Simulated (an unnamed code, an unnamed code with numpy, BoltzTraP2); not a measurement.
# BP: band edges, effective masses and transport, part 2 of 3

How do electrons and holes move in BP? Find the band edges, their curvature and the transport coefficients against doping.

unnamed code; DFT LDA, scalar-relativistic, plane waves, PAW.

So far, gap on the ground-state mesh (eV): step 2 (a first look on a coarse mesh) 0.908; step 3 (relaxing cell and atoms, k-mesh 12×12×6, smearing width 0.02 eV) 0.785. The relaxed cell has a = 3.158, c = 5.241 Å (conventional setting).

## Step 6: Effective masses

The curvature is taken from levels at small steps around each extremum, in 13 directions and at two step lengths.

input.yaml reads:

```yaml
crystal:
  lattice:
    - [3.1582631242, 0.0, 0.0]
    - [-1.5791315621, 2.7351360974, 0.0]
    - [0.0, 0.0, 5.2412266013]
  atoms:
    - { symbol: B, position: [0.6666666667, 0.3333333333, 0.5004740495] }
    - { symbol: B, position: [0.3333333333, 0.6666666667, 0.0004740495] }
    - { symbol: P, position: [0.6666666667, 0.3333333333, 0.8745259505] }
    - { symbol: P, position: [0.3333333333, 0.6666666667, 0.3745259505] }
kpoints:
  mp_grid: { grid: [12, 12, 6] }
hamiltonian:
  xc: lda
scf:
  occupations: { method: gaussian, width: 0.01 }
  n_extra_bands: 10
output:
  eigenvalues: true
  eigenstates:
    kpoints:
      - [0.333333333, 0.333333333, 0.0]
      - [0.337354559, 0.331322721, 0.0]
      - [0.333333333, 0.336815817, 0.0]
      - [0.333333333, 0.333333333, 0.006673337]
      - [0.336176769, 0.334374103, 0.0]
      - [0.336176769, 0.329449128, 0.0]
      - [0.336176769, 0.331911615, 0.004718762]
      - [0.336176769, 0.331911615, -0.004718762]
      [... 151 more points cut here ...]
checkpoint:
  read: start.run
  write: ck
  compress: false
  write_wavefunctions: false
  write_every: 100000
```

The run is started by

```bash
> dft run input.yaml --threads 2 --pin off --max-ram 5120MiB --backend cpu --events-out ev --progress --plain --runs-dir out
```

Numbers of over 12 decimals in the logs are rounded to 6 here.

The program printed:

```text
[...]
Crystal: 4 atoms, lattice volume = 45.275 Å³
Basis set: ecut = 420 eV, 881 PW (Γ)
Bands: 18, of which v1, the nominal top of the filled ones, is band 8 counted from 1 (7 counted from 0)
Symmetry: 12 space group operations
[...]
k-points: 76 of 864 (time reversal used)
[...]
SCF iter   7: F=-1753.236973 eV  HF=-1753.236973 eV  |F-HF|=9.09e-13  |Δ(HF+E_count)|=  2.27e-13  Δρ=1.70e-8  dr2=1.16e-13  ethr=1.00e-12  ⟨swp⟩=2.0  Hψ=4887  notcnv=0
SCF 1 converged in 7 iterations: F = -1753.236973 eV  dr2 = 1.16e-13
[...]
SCF converged after 7 iterations
Free energy (F): -1753.236973 eV
[...]
Internal energy: -1753.236973 eV  (E = F + TS)
E sigma→0 (E₀):  -1753.236973 eV
Fermi energy:    10.201030 eV
[...]
--- Band table (eV; the first three rows and the last of 76) ---
  k-point 0: bands = [... 4 lower, 7.6481, 9.3441, 9.8085, 9.8085, 12.5379, 12.5379, 13.0070, 13.1596, ... 6 higher]
  k-point 1: bands = [... 4 lower, 7.7478, 8.3866, 9.5708, 9.5708, 12.7592, 12.7592, 13.2180, 13.3893, ... 6 higher]
  k-point 2: bands = [... 4 lower, 8.0387, 8.0387, 9.0478, 9.0478, 13.2844, 13.2844, 13.3786, 13.6721, ... 6 higher]
  k-point 75: bands = [... 4 lower, 3.1047, 3.1047, 6.8895, 6.8895, 12.9768, 12.9768, 14.5477, 14.5477, ... 6 higher]
```

Wall time 5.8 s (2 threads of Intel Xeon Platinum 8259CL at 2.50GHz (Skylake/Cascade Lake), shared host); peak memory 0.41 GiB; 11 s of CPU time.

Numbers from this step:

* gap: 0.7851 eV
* least direct gap at the extrema: 2.729 eV

Principal masses from central differences at 0.008 and 0.03 1/Å; none where several bands meet, where no mass tensor could be fitted or where the gap at the point is too small for a parabola. Band extrema:

```tsv
band	point	k1	k2	k3	valleys in the zone	degeneracy	E - E_VBM (eV)	direct gap there (eV)	m1 (m_e)	m2 (m_e)	m3 (m_e)	DOS mass of one valley (m_e)	conductivity mass (m_e)	non-parabolicity (1/eV)
conduction	K	0.3333	0.3333	0	2	1	0.7851	5.743	0.244	0.419	0.419	0.35	0.338	-
conduction	M	0	-0.5	0	3	1	1.076	3.187	0.125	1.22	1.26	0.577	0.312	-
valence	Γ	0	0	0	1	2	0	2.729	-	-	-	-	-	-
```

Cartesian directions of the cell. Directional masses, by row:

```tsv
band	point	branch from the edge	offset from the edge (eV)	m along 100 (m_e)	m along 010 (m_e)	m along 001 (m_e)	m along 110 (m_e)	m along 101 (m_e)	m along 011 (m_e)	m along 111 (m_e)
conduction	K	1	0	0.419	0.419	0.244	0.419	0.309	0.309	0.338
conduction	M	1	0	0.125	1.26	1.22	0.227	0.227	1.24	0.312
valence	Γ	1	0	0.588	0.588	0.579	0.588	0.584	0.584	0.585
valence	Γ	2	0	0.214	0.214	0.579	0.214	0.312	0.312	0.271
```

The band alignment (eV, zero at the valence-band maximum):

```tsv
	energy (eV)
conduction K	0.79
conduction M	1.08
valence Γ	0.00
valence Γ	0.00
```

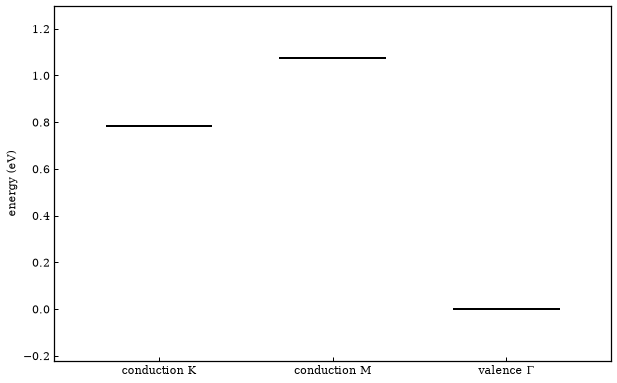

Band alignment.

The refined gap is 0.785 eV, within a few meV of the value on the ground-state mesh.

## Step 7: Transport from the interpolated bands

The bands are interpolated by star functions and summed on a fine mesh. With rigid bands and one relaxation time τ, the Seebeck coefficient is free of τ and the conductivities scale with it.

This step: DFT LDA, scalar-relativistic, plane waves, PAW (unnamed code with numpy post-processing).

This step gave:

- hole density-of-states mass at 300 K: 0.749 m_e, all valleys
- electron density-of-states mass at 300 K: 0.542 m_e, all valleys; rough where light
- gap used: 0.7851 eV

Rigid bands, constant relaxation time; rows that the mesh does not resolve are left out; y agrees with x. Transport, by row, the first 40 of 48 rows:

```tsv
T (K)	doping (cm^-3, + holes)	mu - E_VBM (eV)	S x (uV/K)	S z (uV/K)	sigma/tau x (1/(Ω m s))	sigma/tau z (1/(Ω m s))	kappa_e/tau x (W/(m K s))	kappa_e/tau z (W/(m K s))	S² sigma/tau x (W/(m K² s))	S² sigma/tau z (W/(m K² s))	R_H, B along z (cm³/C)	Lorenz number (1e-8 V²/K²)	conductivity mass (m_e)	minority/majority carriers	mean S with tau ~ 1/DOS (uV/K)
300	-1.00e21	1.234	-46.1	-28.4	8.49e19	7.31e19	6.08e14	5.28e14	1.81e11	5.88e10	-0.00353	2.39	0.348	3.00e-23	-16.6
300	-3.00e20	1.059	-61.4	-41.1	2.06e19	3.22e19	1.72e14	2.34e14	7.76e10	5.45e10	-0.0188	2.63	0.346	8.90e-20	1.6
300	-1.00e20	0.9186	-81.4	-78.3	6.34e18	1.12e19	4.40e13	7.49e13	4.20e10	6.90e10	-0.0621	2.27	0.353	6.00e-17	-56.5
300	-3.00e19	0.8378	-147.5	-149.2	1.90e18	3.36e18	1.21e13	2.07e13	4.13e10	7.49e10	-0.208	2.09	0.354	4.60e-15	-110.3
300	-1.00e19	0.7935	-225.9	-230.4	6.46e17	1.12e18	3.89e12	6.61e12	3.29e10	5.95e10	-0.625	1.99	0.351	7.60e-14	-181.6
300	-3.00e18	0.7565	-323	-328.7	1.96e17	3.36e17	1.15e12	1.94e12	2.05e10	3.63e10	-2.08	1.94	0.348	1.10e-12	-275.6
300	-1.00e18	0.7264	-415.6	-421.7	6.57e16	1.12e17	3.82e11	6.44e11	1.13e10	1.99e10	-6.25	1.93	0.347	1.00e-11	-367.3
300	-1.00e17	0.6661	-613.1	-619.4	6.58e15	1.12e16	3.81e10	6.43e10	2.47e9	4.30e9	-62.5	1.92	0.347	1.00e-9	-564.4
300	1.00e17	0.1316	652.3	648.4	6.94e15	4.78e15	3.80e10	2.59e10	2.95e9	2.01e9	78.2	1.82	0.453	1.10e-9	608.6
300	1.00e18	0.0715	454.2	450.3	6.94e16	4.78e16	3.81e11	2.60e11	1.43e10	9.70e9	7.82	1.83	0.453	1.00e-11	410.7
300	3.00e18	0.042	360.3	356.5	2.08e17	1.44e17	1.15e12	7.85e11	2.71e10	1.82e10	2.61	1.84	0.453	1.10e-12	317.3
300	1.00e19	0.0068	259.3	255.8	6.97e17	4.77e17	3.92e12	2.67e12	4.69e10	3.12e10	0.782	1.87	0.452	8.40e-14	217.7
300	3.00e19	-0.0329	172.4	169.8	2.10e18	1.42e18	1.24e13	8.37e12	6.24e10	4.10e10	0.262	1.96	0.451	6.00e-15	134.3
300	1.00e20	-0.1006	94.3	92.9	6.91e18	4.61e18	4.50e13	2.99e13	6.14e10	3.98e10	0.0802	2.17	0.459	1.30e-16	63.8
300	3.00e20	-0.2152	49.1	47.9	1.99e19	1.30e19	1.40e14	9.13e13	4.81e10	2.99e10	0.0268	2.34	0.48	5.20e-19	29.6
300	1.00e21	-0.4608	22.5	30.2	5.92e19	4.02e19	4.31e14	3.08e14	3.01e10	3.67e10	0.00743	2.46	0.533	1.20e-23	4.8
600	-1.00e21	1.223	-87.4	-55.2	8.43e19	7.14e19	1.20e15	1.01e15	6.44e11	2.18e11	-0.00347	2.37	0.352	2.40e-12	-24.8
600	-3.00e20	1.036	-125.9	-84.8	2.16e19	2.99e19	3.74e14	4.14e14	3.43e11	2.15e11	-0.0168	2.65	0.346	3.00e-10	-28.2
600	-1.00e20	0.9003	-162.3	-140.8	6.59e18	1.09e19	1.09e14	1.37e14	1.73e11	2.17e11	-0.0588	2.45	0.351	1.20e-8	-97.3
600	-3.00e19	0.8018	-241.6	-228.8	1.94e18	3.32e18	2.92e13	3.91e13	1.13e11	1.74e11	-0.202	2.26	0.352	2.80e-7	-181.4
600	-1.00e19	0.7339	-328.6	-318.4	6.47e17	1.11e18	9.41e12	1.28e13	6.98e10	1.13e11	-0.609	2.19	0.352	3.10e-6	-267.8
600	-3.00e18	0.6677	-429.5	-420.3	1.94e17	3.33e17	2.80e12	3.81e12	3.58e10	5.89e10	-2.03	2.17	0.351	3.70e-5	-368.2
600	-1.00e18	0.6098	-522.7	-514.2	6.48e16	1.11e17	9.69e11	1.29e12	1.77e10	2.94e10	-6.1	2.24	0.351	3.40e-4	-461.6
600	-1.00e17	0.4919	-660.1	-686.6	6.92e15	1.16e16	5.09e11	4.10e11	3.02e9	5.49e9	-52.6	9.34	-	0.033	-629
600	1.00e17	0.3148	685.4	608.5	7.32e15	5.15e15	4.70e11	6.87e11	3.44e9	1.91e9	70.7	13.7	-	0.033	595.8
600	1.00e18	0.197	541.5	538	6.88e16	4.62e16	7.97e11	5.79e11	2.02e10	1.34e10	7.93	1.97	0.46	3.50e-4	493.6
600	3.00e18	0.1394	447.7	445	2.06e17	1.38e17	2.29e12	1.55e12	4.13e10	2.74e10	2.65	1.85	0.461	3.80e-5	400.3
600	1.00e19	0.0744	345.2	342.7	6.87e17	4.60e17	7.63e12	5.14e12	8.18e10	5.41e10	0.794	1.85	0.461	3.20e-6	298.4
600	3.00e19	0.0096	253.8	251.6	2.06e18	1.37e18	2.33e13	1.56e13	1.32e11	8.69e10	0.265	1.89	0.462	3.10e-7	208.4
600	1.00e20	-0.0794	161.2	159.7	6.77e18	4.49e18	8.08e13	5.43e13	1.76e11	1.15e11	0.0801	2	0.469	1.60e-8	120
600	3.00e20	-0.205	92.9	93.4	1.96e19	1.29e19	2.54e14	1.73e14	1.70e11	1.12e11	0.0265	2.18	0.486	4.80e-10	60
600	1.00e21	-0.4527	46.2	61.4	5.85e19	4.15e19	8.34e14	6.40e14	1.25e11	1.56e11	0.00743	2.43	0.533	1.20e-12	17.8
900	-1.00e21	1.203	-123.9	-81.9	8.39e19	6.87e19	1.80e15	1.43e15	1.29e12	4.62e11	-0.00336	2.36	0.357	1.60e-8	-35.2
900	-3.00e20	1.004	-180.9	-126.7	2.26e19	2.74e19	5.72e14	5.45e14	7.39e11	4.40e11	-0.015	2.59	0.349	6.70e-7	-61.4
900	-1.00e20	0.8627	-239.1	-193.3	7.01e18	1.01e19	1.90e14	1.89e14	4.01e11	3.78e11	-0.0519	2.61	0.35	1.30e-5	-133.4
900	-3.00e19	0.7437	-325.2	-285.9	2.05e18	3.13e18	5.58e13	5.64e13	2.17e11	2.55e11	-0.181	2.58	0.351	1.90e-4	-226.4
900	-1.00e19	0.6506	-411.9	-376.1	6.82e17	1.05e18	2.03e13	1.99e13	1.16e11	1.49e11	-0.546	2.78	0.35	0.0019	-316
900	-3.00e18	0.556	-486.8	-466.4	2.12e17	3.25e17	1.26e13	1.02e13	5.03e10	7.08e10	-1.68	5.24	0.345	0.021	-403.5
900	-1.00e18	0.4806	-426.4	-483.7	9.11e16	1.31e17	1.87e13	1.35e13	1.66e10	3.07e10	-2.86	18	-	0.15	-407.7
900	-1.00e17	0.4147	-75.9	-301.3	6.11e16	7.10e16	2.58e13	2.19e13	3.52e8	6.44e9	0.426	42.3	-	0.8	-198.4
```

Mean of the diagonal. Table of Seebeck coefficient by p-type doping:

```tsv
p-type doping (cm^-3)	300 K (μV/K)	600 K (μV/K)	900 K (μV/K)
1.0e17	651	660	-30.8
1.0e18	453	540	354
3.0e18	359	447	459
1.0e19	258	344	394
3.0e19	172	253	305
1.0e20	93.8	161	208
3.0e20	48.7	93.1	132
1.0e21	25.1	51.3	76.3
```

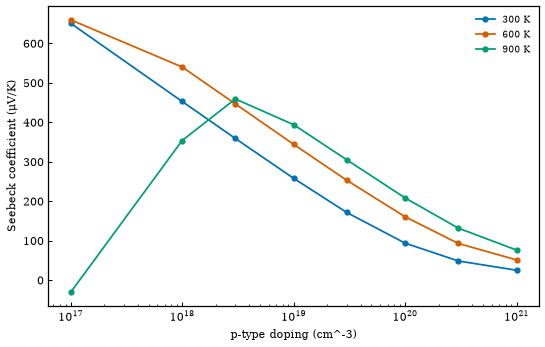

Seebeck coefficient against p-type doping.

Density of states against energy, zero at the valence-band maximum; read off at these points:

```tsv
energy (eV)	density of states (states/eV/cell)
-1.50	0.706
-1.25	0.504
-1.00	0.384
-0.75	0.292
-0.50	0.21
-0.25	0.106
0.00	0.007
0.25	0
0.50	0
0.75	0
1.00	0.059
1.25	0.281
1.50	0.538
1.75	0.752
2.00	0.85
2.25	1.24
```

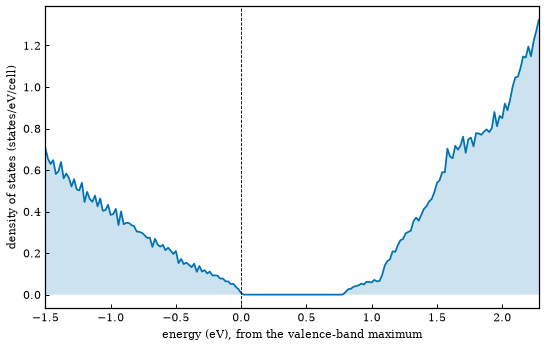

Density of states against energy.

The hot, lightly doped rows show conduction by both carriers. Its onset is set by the gap, which a semilocal level does not get right.

Settings: bands on 24×24×12 points, 2651 star functions (5 a point), sums on 135×135×70; no shift of the gap.

The thermal density-of-states mass of electrons, 0.54 mₑ, agrees with 0.56 mₑ from the curvature and the valley count.

## Step 8: The same bands in BoltzTraP2

BoltzTraP2 reads the same dense bands, as an independent check.

This step: DFT LDA, scalar-relativistic, plane waves, PAW; rigid bands, constant relaxation time (BoltzTraP2 26.3.1).

The run is started by

```bash
> btp2 -vv -n 2 interpolate -m 5 -e -0.1 -E 0.1 boltztrap.boltztrap
> btp2 -vv -n 2 integrate interpolation.bt2 300:801:250
```

The program printed:

```text
[... loader messages cut ...]
INFO    │ successfully loaded a VASP calculation
INFO    │ Fermi energy: 0.374881
INFO    │ Number of independent second-order linear response tensors: 2
INFO    │ Nvalence (before BANDANA) = 16.0
INFO    │ BANDANA output
INFO    │ 3 0.022584 0.284725 True
INFO    │ 4 0.080044 0.312103 True
INFO    │ 5 0.114094 0.343388 True
INFO    │ 6 0.170410 0.360455 True
INFO    │ 7 0.177211 0.360455 True
INFO    │ 8 0.389307 0.500030 True
INFO    │ 9 0.435413 0.632622 True
INFO    │ 10 0.456960 0.632622 True
INFO    │ 11 0.457217 0.651808 True
INFO    │ Nvalence (after BANDANA chops off low and high lying bands) = 10.0
INFO    │ there are 427 irreducible k points in the input
INFO    │ 2135 irreducible k points have been requested
INFO    │ 24 unique rotations
INFO    │ 51240 total k points in the sphere
INFO    │ 2507 irreducible k points have been generated
INFO    │ the interpolation took 1.19 s
INFO    │ about to save the results to <dir>
INFO    │ saving the results took 0.198 s
INFO    │ successfully loaded a BT2 calculation
INFO    │ Fermi energy: 0.374881
INFO    │ sucessfully loaded interpolation.bt2
INFO    │ rebuilding the bands took 1.74 s
INFO    │ computing the DOS took 0.843 s
INFO    │ smoothing the DOS took 0.000989 s
INFO    │ Temperatures: [300. 550. 800.]
INFO    │ Fermi level from DFT: 0.374881
INFO    │ Refined Fermi level: 0.374949
INFO    │ Intrinsic chemical potential for each T: [0.37494869 0.37494869 0.37494869]
INFO    │ Chemical potentials: [0.04669419 0.04716889 0.04764359 ... 0.62725132 0.62772602 0.62820072]
INFO    │ computing the FD moments took 0.73 s
INFO    │ trace output file: interpolation.trace
INFO    │ conductivity/seebeck output file: interpolation.condtens
INFO    │ Hall coefficient output file: interpolation.halltens
INFO    │ JSON output file: interpolation.btj
```

It took 9.9 s on 2 threads; peak memory 0.55 GiB.

[end of part 2 of 3]

[Launcher and loader lines and one remark on files are left out of these logs.]

[Logs are printed without paths, hosts, clocks, repeated set-up lines and the standing remarks that a program may print on its own settings, such as how far it seeks lower states.]

[Hosts, paths, dates, database ids (printed as entryN), source tags and the programs' standing remarks are cut or masked in the printed files.]
